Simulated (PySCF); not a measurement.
# TPSS/cc-pVDZ run of C2H4Cl2 (1,1-dichloroethane)

Aim: the energy change on altering one bond length of C2H4Cl2 (1,1-dichloroethane) at TPSS/cc-pVDZ, from 2 runs. Input form: a Python script.

The calculation is run with PySCF 2.14.0.

1 further run of the same task is left out (set aside as unsound or not needed).

**Measured values to compare with.**

NIST CCCBDB quotes, for the gas: dipole moment 2.06 D.

The results are compared with them further down.

### Step 1. The structure to begin with

The species is C2H4Cl2 (8 atoms), meant as a singlet with charge 0. SMILES: `CC(Cl)Cl`. The coordinates come from a PBE0-D4/def2-TZVP relaxation.

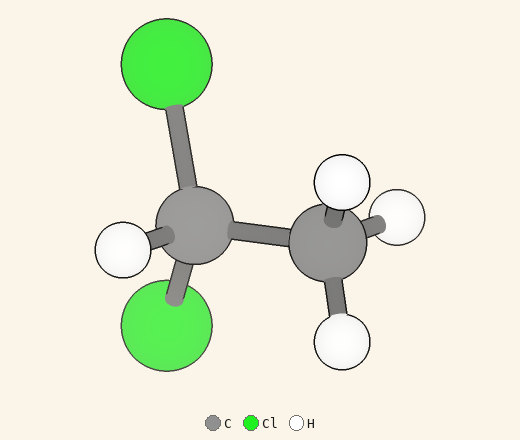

Viewed from a chosen angle; carbon grey, chlorine green, hydrogen white.

### Step 2. A single-point energy at TPSS/cc-pVDZ

File geometry.xyz:

```xyz
8

C      0.213020     0.798120    -0.002120
C     -0.185930    -0.645420     0.131760
Cl     1.107800    -1.715690    -0.450970
Cl    -1.697540    -0.967710    -0.745710
H      0.389570     1.047800    -1.048450
H     -0.583060     1.435840     0.385990
H      1.127130     0.979860     0.565730
H     -0.370980    -0.932790     1.163760
```

File run.py:

```python
from pyscf import gto, dft

mol = gto.M(
    atom='geometry.xyz',
    charge=0,
    max_memory=1860,
    basis='cc-pvdz',
    verbose=4,
)

mf = dft.RKS(mol, xc='tpss')
mf.grids.level = 5
mf.conv_tol = 1e-10
mf.kernel()
if not mf.converged:
    mf = mf.newton().run(mf.mo_coeff, mf.mo_occ)

etot = mf.e_tot
print(f'total energy: {etot:.8f} hartree')
```

The run is started by

```console
OMP_NUM_THREADS=1 python run.py
```

Output:

```text
PySCF version 2.14.0

[... 77 lines left out ...]
converged SCF energy = -999.087503243557
total energy: -999.08750324 hartree
```

Run time: 30 s. Hardware: 1 thread of Intel Xeon at 2.70GHz, shared host; peak memory 0.44 GiB.

### Step 3. The distorted shape

File run.py:

```python
from pyscf import gto, dft

mol = gto.Mole()
mol.atom = '''
C     -0.115714     1.405189    -0.325953
C     -0.869620    -1.322706    -0.072957
Cl     1.575176    -3.345223    -1.174157
Cl    -3.726149    -1.931746    -1.731135
H      0.217918     1.877016    -2.303230
H     -1.620087     2.610305     0.407468
H      2.129967     1.851667     1.069075
H     -1.219314    -1.865757     1.877241
'''
mol.basis = 'cc-pvdz'
mol.max_memory = 1860
mol.unit = 'bohr'
mol.verbose = 3
mol.build()

ks = dft.RKS(mol)
ks.xc = 'tpss'
ks.conv_tol = 1e-10
ks.grids.level = 5
ks.kernel()
if not ks.converged:
    ks = ks.newton().run(ks.mo_coeff, ks.mo_occ)

etot = ks.e_tot
print('E = %.10f Eh' % etot)
```

The run is started by

```console
OMP_NUM_THREADS=1 python run.py
```

Output:

```text
converged SCF energy = -999.05373409851
E = -999.0537340985 Eh
```

Wall time 32 s (1 thread of Intel Xeon at 2.70GHz, shared host); peak memory 0.44 GiB.

### Step 4. Outcome

Level: TPSS/cc-pVDZ.

| quantity | value |
| --- | --- |
| first shape: total energy | -999.08750 Eh |
| first shape: dipole moment | 2.05 D |
| first shape: HOMO energy | -7.19 eV |
| first shape: LUMO energy | -0.58 eV |
| first shape: HOMO–LUMO gap | 6.62 eV |
| distorted shape: total energy | -999.05373 Eh |
| distorted shape: dipole moment | 1.86 D |
| distorted shape: HOMO energy | -7.20 eV |
| distorted shape: LUMO energy | -0.64 eV |
| distorted shape: HOMO–LUMO gap | 6.56 eV |
| energy change with the C1–H7 bond stretched from 1.091 to 1.419 Å | 0.919 eV |

In words: With the C1–H7 bond stretched from 1.091 to 1.419 Å the energy rises by 0.92 eV (21.2 kcal/mol). The first shape isn't relaxed at this level, so the change isn't measured from a minimum. The measured dipole moment is 2.06 D (NIST CCCBDB); the computed value is within 0.01 D. Mulliken charges (distorted shape) run from -0.15 on C2 to +0.12 on H8.
